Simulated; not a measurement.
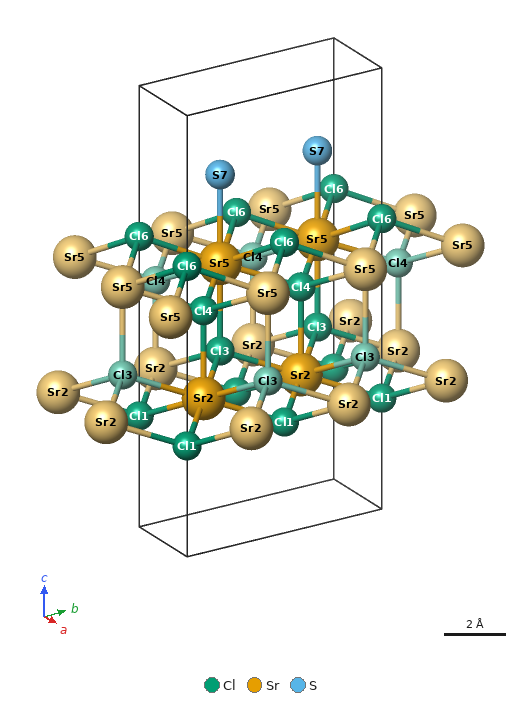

The starting structure (ball-and-stick view of the 1 × 2 repeat of the cell, with the vacuum cut short, seen slightly off an axis; neighbours outside the cell are drawn fainter; atoms are numbered from 1 in the order of the input). An atom can appear more than once, as a periodic image. Near neighbours in the periodic cell (some may lie outside the picture): Cl has 3 Sr at 3.01 to 3.05 Å; Sr has 7 Cl at 2.98 to 3.01 Å; Cl has 4 Sr at 2.98 to 3.01 Å; Sr has 7 Cl at 2.98 to 3.05 Å and 1 S at 3.02 Å; S has 1 Sr at 3.02 Å.

Geometry relaxation of Sr2SCl4 (part 1 of 3)

The run: geometry relaxation of Sr2SCl4 (slab, 7 atoms in the cell). Method and program: DFT PBE+D3(BJ), scalar-relativistic, plane waves, PAW, spin-polarised.

The structure derives from an entry of the Crystallography Open Database. The input holds or restrains some coordinates. Forces given for the steps count only the free coordinates. It belongs to a series of runs on one base structure; here: S put at a top Sr site. Figures and captions count atoms from 1; the log counts them from 0 in places.

### The input
```yaml
crystal:
  lattice:
    - [4.9195063098, 0.0, 0.0]
    - [-2.4597531549, 4.2604174384, 0.0]
    - [0.0, 0.0, 25.0251401228]
  atoms:
    - { symbol: Cl, position: [0.0, 0.0, 0.3396584378] }
    - { symbol: Sr, position: [0.6666666667, 0.3333333333, 0.3797856865] }
    - { symbol: Cl, position: [0.3333333333, 0.6666666667, 0.4199129351] }
    - { symbol: Cl, position: [0.6666666667, 0.3333333333, 0.4990168663] }
    - { symbol: Sr, position: [0.3333333333, 0.6666666667, 0.539189269] }
    - { symbol: Cl, position: [0.0, 0.0, 0.5837594704] }
    - { symbol: S, position: [0.3333333333, 0.6666666667, 0.6596831212], spin: 2.0 }
basis:
  ecutwfc: 420
kpoints:
  mp_grid: { grid: [6, 6, 1] }
hamiltonian:
  xc: pbe
  dispersion: d3bj
scf:
  occupations: { method: gaussian, width: 0.05 }
output:
  forces: true
  eigenvalues: true
  populations: true
  write_density: true
  write_potential: true
  elf: true
  volumetric_format: npy
magnetization:
  spin_polarized: true
relax:
  adjacent_minimum: "off"
  f_tol: 0.03
  max_steps: 70
  constraints: [{ sites: [0, 1, 2] }]
efield:
  axis: 3
  dipole_correction: true
  ramp_width: 0.04
```

Hardware: 1 thread of an Arm (aarch64) CPU, shared host.

Launch command:
```bash
dft run input.yaml --threads 1 --pin off --max-ram 3072MiB --backend cpu --events-out ev --progress --plain --runs-dir out
```

### Output
```
Engine: dft, aarch64-unknown-linux-gnu
Pseudopotentials: kind: paw
Pseudopotential: Cl, paw, valence charge 7, recommended cutoff 420 eV (normal), Cl.paw
Pseudopotential: Sr, paw, valence charge 10, recommended cutoff 420 eV (normal), Sr.paw
Pseudopotential: S, paw, valence charge 6, recommended cutoff 420 eV (normal), S.paw
Functional definition: PBE
  parameter kappa = 0.804
  parameter beta = 0.06672455060314922
  exchange = pbe_x(kappa = kappa, mu = beta*pi^2/3)
  correlation = pbe_c(beta = beta)
Crystal: 7 atoms, lattice volume = 524.506 Å³
Basis set: ecut = 420 eV, 10289 PW (Γ), exchange–correlation on 72×72×360 points (8 copies of the dense FFT grid, shifted against one another)
Bands: 35, of which v1, the nominal top of the filled ones, is band 27 counted from 1 (26 counted from 0)
Symmetry: 6 space group operations
k-points: 7 of 36 (time reversal used)
Non-local potential: Cl, projectors of the file, l = 0: 2, l = 1: 2, l = 2: 2
Non-local potential: Sr, projectors of the file, l = 0: 3, l = 1: 2, l = 2: 2
Non-local potential: S, projectors of the file, l = 0: 2, l = 1: 2, l = 2: 2
PAW form: soft (Blöchl's): semilocal exchange-correlation on the pseudo side does not see the compensation charge
PAW one-centre angular grid: Cl, 110 points (default); XC on 64 Gauss nodes
PAW one-centre angular grid: Sr, 110 points (default); XC on 64 Gauss nodes
PAW one-centre angular grid: S, 110 points (default); XC on 64 Gauss nodes
Initial density: superposition of atomic densities (neutral atoms: chi_scale 0, normalization atom)
Starting moments: Σ|m| = 2 μB on 1 of 7 sites
Initial wavefunctions: pseudopotential atomic-orbital guess
Functional: x = pbe(κ = 0.804, μ = 0.2195149727645171), c = pbe(β = 0.06672455060314922)
SCF iter   1: F=—  HF=-12322.263312 eV  |F-HF|=—  |Δ(HF+E_count)|=         —  Δρ=1.25e-2 (↑8.62e-3 ↓1.25e-2)  dr2=3.75e0  dr2_m=1.21e-1  M=2.000 μB ∫|m|=2.029 μB  β_m=0.30  ethr=3.10e-3  p=-0.000 e·Å  D=-1.41e-8 V/Å  ΔV_dip=0.00 eV  dr2_dipole=9.64e-3  V_vac-E_F(+/−)=6.71/6.71 eV  ⟨swp⟩=16.9  Hψ=3820  notcnv=0
efield: sawtooth ramp at fractional position 0.9797 (placed from the atoms, in the widest stretch of the axis that holds none; the zero of the levels goes with the place), width 0.0400; the density the first Hamiltonian is built on has a dipole p = -0.000 e·Å; the dipole correction subtracts the counter field D = -1.41e-8 V/Å, which shifts the + side's vacuum level by +0.00 eV against the − side's; the planar-averaged density in the ramp window peaks in size at 8.9e-8 e/Å³
preconditioner: auto → Resta (q_TF=auto, 1.868 Å⁻¹)  ε∞=1.8  [insulator: Δε(μ)=0.289 eV  Ē_g=13.034 eV  σ=0.050 eV  W_gap=1.00  n_scr=68 (ndim 8)  ℏωp=11.5 eV  f_vac=0.559  D(μ)=0.00/eV (n_scr^D=0)  ε∞_Penn≈1.8  vacuum switching on, ρ_ref=1.2e-2 e/Å³]
spin=Collinear: Resta preconditioning applied to the charge; magnetization (m = ρ↑ − ρ↓) channel mixes plain (no charge-response kernel on spin).
SCF iter   2: F=—  HF=-12321.563392 eV  |F-HF|=—  |Δ(HF+E_count)|=   7.00e-1  Δρ=8.15e-3 (↑4.75e-3 ↓8.15e-3)  dr2=1.01e0  dr2_m=7.43e-2  M=2.000 μB ∫|m|=2.025 μB  β_m=0.30  ethr=3.10e-3  p=0.039 e·Å  D=1.35e-2 V/Å  ΔV_dip=-0.34 eV  dr2_dipole=7.89e-4  V_vac-E_F(+/−)=6.52/6.86 eV  ⟨swp⟩=3.0  Hψ=913  notcnv=0  defer=35  κ⁻¹=1.0e0(r=1)
SCF iter   3: F=—  HF=-12321.464938 eV  |F-HF|=—  |Δ(HF+E_count)|=   9.85e-2  Δρ=5.06e-3 (↑2.87e-3 ↓5.06e-3)  dr2=1.70e-1  dr2_m=4.86e-2  M=2.000 μB ∫|m|=2.027 μB  β_m=0.30  ethr=1.87e-3  p=0.008 e·Å  D=2.87e-3 V/Å  ΔV_dip=-0.07 eV  dr2_dipole=7.62e-3  V_vac-E_F(+/−)=6.36/6.43 eV  ⟨swp⟩=3.0  Hψ=916  notcnv=0  defer=42  κ⁻¹=1.4e-2(r=2)
SCF iter   4: F=—  HF=-12321.553161 eV  |F-HF|=—  |Δ(HF+E_count)|=   8.82e-2  Δρ=2.76e-3 (↑2.76e-3 ↓2.68e-3)  dr2=1.27e-1  dr2_m=2.74e-2  M=2.000 μB ∫|m|=2.029 μB  β_m=1.00  ethr=3.15e-4  p=-0.115 e·Å  D=-3.97e-2 V/Å  ΔV_dip=0.99 eV  dr2_dipole=1.14e-2  V_vac-E_F(+/−)=6.49/5.50 eV  ⟨swp⟩=4.6  Hψ=923  notcnv=0  defer=41  κ⁻¹=3.3e-3(r=3)
SCF iter   5: F=—  HF=-12321.588398 eV  |F-HF|=—  |Δ(HF+E_count)|=   3.52e-2  Δρ=1.11e-3 (↑1.11e-3 ↓1.06e-3)  dr2=6.15e-2  dr2_m=1.20e-3  M=2.000 μB ∫|m|=2.038 μB  β_m=0.30  ethr=2.34e-4  p=-0.093 e·Å  D=-3.22e-2 V/Å  ΔV_dip=0.81 eV  dr2_dipole=5.34e-3  V_vac-E_F(+/−)=6.46/5.66 eV  ⟨swp⟩=2.8  Hψ=879  notcnv=0  defer=38  κ⁻¹=4.3e-4(r=4)
SCF iter   6: F=—  HF=-12321.580656 eV  |F-HF|=—  |Δ(HF+E_count)|=   7.74e-3  Δρ=6.29e-4 (↑6.29e-4 ↓6.17e-4)  dr2=2.48e-3  dr2_m=1.44e-3  M=2.000 μB ∫|m|=2.039 μB  β_m=1.20  ethr=1.14e-4  p=-0.058 e·Å  D=-2.00e-2 V/Å  ΔV_dip=0.50 eV  dr2_dipole=1.24e-4  V_vac-E_F(+/−)=6.41/5.90 eV  ⟨swp⟩=3.1  Hψ=747  notcnv=0  defer=39
Mixer restart at iter 6: flushing history
spin-set hold released at iteration 6 (site moments contracting): the magnetisation degrees of freedom join the quasi-Newton model from the next iteration; the mixer history was flushed
SCF iter   7: F=—  HF=-12321.581931 eV  |F-HF|=—  |Δ(HF+E_count)|=   1.28e-3  Δρ=2.14e-4 (↑2.14e-4 ↓1.75e-4)  dr2=6.71e-4  dr2_m=1.77e-5  M=2.000 μB ∫|m|=2.042 μB  β_m=1.20  ethr=4.60e-6  p=-0.063 e·Å  D=-2.17e-2 V/Å  ΔV_dip=0.54 eV  dr2_dipole=1.26e-5  V_vac-E_F(+/−)=6.43/5.89 eV  ⟨swp⟩=2.0  Hψ=815  notcnv=0  defer=39  κ⁻¹=1.0e0(r=1)
density mixer auto → broyden: gapped, with many states about μ (density of states about μ 0.36 of a free-electron gas's, 68 screened modes)
SCF iter   8: F=—  HF=-12321.581884 eV  |F-HF|=—  |Δ(HF+E_count)|=   4.72e-5  Δρ=1.16e-4 (↑1.16e-4 ↓1.12e-4)  dr2=2.18e-4  dr2_m=1.23e-6  M=2.000 μB ∫|m|=2.042 μB  β_m=1.20  ethr=1.24e-6  p=-0.065 e·Å  D=-2.24e-2 V/Å  ΔV_dip=0.56 eV  dr2_dipole=3.00e-6  V_vac-E_F(+/−)=6.44/5.88 eV  ⟨swp⟩=2.0  Hψ=485  notcnv=0  defer=39  κ⁻¹=1.4e-1(r=2)
SCF iter   9: F=—  HF=-12321.581879 eV  |F-HF|=—  |Δ(HF+E_count)|=   4.82e-6  Δρ=7.97e-5 (↑7.72e-5 ↓7.97e-5)  dr2=9.99e-5  dr2_m=1.11e-7  M=2.000 μB ∫|m|=2.042 μB  β_m=1.20  ethr=4.04e-7  p=-0.064 e·Å  D=-2.21e-2 V/Å  ΔV_dip=0.55 eV  dr2_dipole=5.47e-9  V_vac-E_F(+/−)=6.44/5.88 eV  ⟨swp⟩=2.0  Hψ=469  notcnv=0  defer=39  κ⁻¹=1.3e-2(r=3)
SCF iter  10: F=-12321.581914 eV  HF=-12321.581911 eV  |F-HF|=3.31e-6  |Δ(HF+E_count)|=   3.16e-5  Δρ=1.72e-5 (↑1.56e-5 ↓1.72e-5)  dr2=9.35e-6  dr2_m=1.57e-7  M=2.000 μB ∫|m|=2.042 μB  ethr=4.17e-8  p=-0.064 e·Å  D=-2.20e-2 V/Å  ΔV_dip=0.55 eV  dr2_dipole=5.57e-7  V_vac-E_F(+/−)=6.44/5.89 eV  ⟨swp⟩=23.4  Hψ=5800  notcnv=0
SCF 1 converged in 10 iterations: F = -12321.581914 eV  dr2 = 9.35e-6
  greatest PAW one-centre occupation: 0.986 electrons in one spin orbital (limit 2), on the Sr atom at site 4 (counted from 0), in its partial waves of l = 0
relax step   1: F+E_penalty+E_count = -12321.58191429 eV  Δ(F+E_penalty+E_count) = +0.000e0 eV  max|allowed force component| = 1.517e-1 eV/Å  Δτ_max = 0.0000 Å  (10 SCF iters, dr2 threshold 2.25e-5 eV, accepted)
Initial density: handed on by an earlier stage of this run
Starting moments: Σ|m| = 2 μB on 1 of 7 sites; this step starts from the density that it was given
Initial wavefunctions: those handed on with the density
iter 1 solved again at ethr=2.35e-5 eV; its pass at ethr=3.10e-3 eV (dr2=1.27e-2 eV) is discarded
SCF iter   1: F=—  HF=-12321.589703 eV  |F-HF|=—  |Δ(HF+E_count)|=         —  Δρ=7.90e-4 (↑4.56e-4 ↓7.90e-4)  dr2=1.24e-2  dr2_m=7.90e-4  M=2.000 μB ∫|m|=2.043 μB  β_m=1.20  ethr=2.35e-5  p=-0.064 e·Å  D=-2.20e-2 V/Å  ΔV_dip=0.55 eV  dr2_dipole=1.60e-3  V_vac-E_F(+/−)=6.42/5.86 eV  ⟨swp⟩=1.7  Hψ=1431  notcnv=0  defer=41
efield: sawtooth ramp at fractional position 0.9797 (handed on by an earlier solve), width 0.0400; the density the first Hamiltonian is built on has a dipole p = -0.064 e·Å; the dipole correction subtracts the counter field D = -2.20e-2 V/Å, which shifts the + side's vacuum level by +0.55 eV against the − side's; the planar-averaged density in the ramp window peaks in size at 5.6e-8 e/Å³
preconditioner: auto → Resta (q_TF=auto, 1.868 Å⁻¹)  ε∞=1.8  [insulator: Δε(μ)=0.633 eV  Ē_g=12.643 eV  σ=0.050 eV  W_gap=1.00  n_scr=68 (ndim 8)  ℏωp=11.5 eV  f_vac=0.584  D(μ)=0.00/eV (n_scr^D=0)  ε∞_Penn≈1.8  vacuum switching on, ρ_ref=1.2e-2 e/Å³]
spin=Collinear: Resta preconditioning applied to the charge; magnetization (m = ρ↑ − ρ↓) channel mixes plain (no charge-response kernel on spin).
SCF iter   2: F=—  HF=-12321.588575 eV  |F-HF|=—  |Δ(HF+E_count)|=   1.13e-3  Δρ=3.14e-4 (↑2.97e-4 ↓3.14e-4)  dr2=2.41e-3  dr2_m=2.39e-5  M=2.000 μB ∫|m|=2.042 μB  β_m=1.20  ethr=2.31e-5  p=-0.080 e·Å  D=-2.78e-2 V/Å  ΔV_dip=0.69 eV  dr2_dipole=1.56e-4  V_vac-E_F(+/−)=6.43/5.73 eV  ⟨swp⟩=2.2  Hψ=685  notcnv=0  defer=41  κ⁻¹=1.0e0(r=1)
density mixer auto → broyden: gapped, with many states about μ (density of states about μ 0.34 of a free-electron gas's, 68 screened modes)
SCF iter   3: F=—  HF=-12321.588102 eV  |F-HF|=—  |Δ(HF+E_count)|=   4.74e-4  Δρ=1.66e-4 (↑1.56e-4 ↓1.66e-4)  dr2=4.22e-4  dr2_m=2.97e-6  M=2.000 μB ∫|m|=2.042 μB  β_m=1.20  ethr=4.47e-6  p=-0.088 e·Å  D=-3.04e-2 V/Å  ΔV_dip=0.76 eV  dr2_dipole=1.49e-6  V_vac-E_F(+/−)=6.43/5.67 eV  ⟨swp⟩=2.0  Hψ=640  notcnv=0  defer=41  κ⁻¹=4.4e-2(r=2)
SCF iter   4: F=—  HF=-12321.587936 eV  |F-HF|=—  |Δ(HF+E_count)|=   1.66e-4  Δρ=8.96e-5 (↑8.40e-5 ↓8.96e-5)  dr2=1.07e-4  dr2_m=1.55e-6  M=2.000 μB ∫|m|=2.042 μB  β_m=1.20  ethr=7.81e-7  p=-0.087 e·Å  D=-3.02e-2 V/Å  ΔV_dip=0.76 eV  dr2_dipole=1.22e-6  V_vac-E_F(+/−)=6.43/5.67 eV  ⟨swp⟩=2.0  Hψ=568  notcnv=0  defer=41  κ⁻¹=2.3e-2(r=3)
SCF iter   5: F=—  HF=-12321.587932 eV  |F-HF|=—  |Δ(HF+E_count)|=   3.97e-6  Δρ=3.97e-5 (↑3.89e-5 ↓3.97e-5)  dr2=2.46e-5  dr2_m=2.01e-8  M=2.000 μB ∫|m|=2.042 μB  β_m=1.20  ethr=1.99e-7  p=-0.088 e·Å  D=-3.05e-2 V/Å  ΔV_dip=0.76 eV  dr2_dipole=6.46e-8  V_vac-E_F(+/−)=6.43/5.67 eV  ⟨swp⟩=2.0  Hψ=568  notcnv=0  defer=41  κ⁻¹=1.6e-3(r=4)
SCF iter   6: F=—  HF=-12321.587933 eV  |F-HF|=—  |Δ(HF+E_count)|=   1.27e-6  Δρ=1.15e-5 (↑1.08e-5 ↓1.15e-5)  dr2=2.78e-6  dr2_m=5.29e-8  M=2.000 μB ∫|m|=2.042 μB  β_m=1.20  ethr=4.55e-8  p=-0.089 e·Å  D=-3.06e-2 V/Å  ΔV_dip=0.76 eV  dr2_dipole=1.25e-7  V_vac-E_F(+/−)=6.43/5.67 eV  ⟨swp⟩=2.1  Hψ=684  notcnv=0  defer=41  κ⁻¹=3.0e-4(r=5)
SCF iter   7: F=-12321.587933 eV  HF=-12321.587933 eV  |F-HF|=7.93e-8  |Δ(HF+E_count)|=   2.86e-7  Δρ=6.59e-6 (↑6.46e-6 ↓6.59e-6)  dr2=7.04e-7  dr2_m=2.08e-9  M=2.000 μB ∫|m|=2.042 μB  ethr=2.66e-9  p=-0.088 e·Å  D=-3.05e-2 V/Å  ΔV_dip=0.76 eV  dr2_dipole=4.53e-10  V_vac-E_F(+/−)=6.43/5.67 eV  ⟨swp⟩=21.6  Hψ=4785  notcnv=0
SCF 2 converged in 7 iterations: F = -12321.587933 eV  dr2 = 7.04e-7
relax step   2: F+E_penalty+E_count = -12321.58793317 eV  Δ(F+E_penalty+E_count) = -6.019e-3 eV  max|allowed force component| = 7.298e-2 eV/Å  Δτ_max = 0.0694 Å  (7 SCF iters, dr2 threshold 1.44e-6 eV, accepted)
```

The PBE+D3(BJ) relaxation behind this (7 atoms in its input) took 99 s of wall time on one thread (processor not recorded). The program was a development build.
